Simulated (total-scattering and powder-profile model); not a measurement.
# SrCo₂As₂: G(r) from the crystal structure

SrCo₂As₂ (space group I4/mmm, No. 139), with a = 3.982 Å and c = 11.449 Å (computed by DFT). G(r) = 4πr(ρ(r) − ρ₀) was simulated for X-rays from the atoms' positions and thermal motion, cut at Q = 24 Å⁻¹ as a measurement would be.

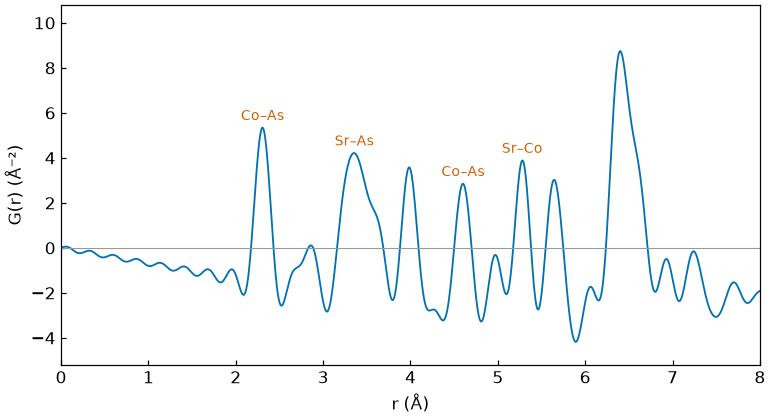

Co–As pairs make the first peak, at 2.31 Å. In the structure Co has four As neighbours at 2.30 Å. Next come Co–Co pairs at 2.82 Å. Below the first distance there are no pairs, so G(r) falls along −4πρ₀r, here with ρ₀ = 0.055 atoms/Å³; the ripples on that line and between the peaks come from the cut at Q = 24 Å⁻¹.
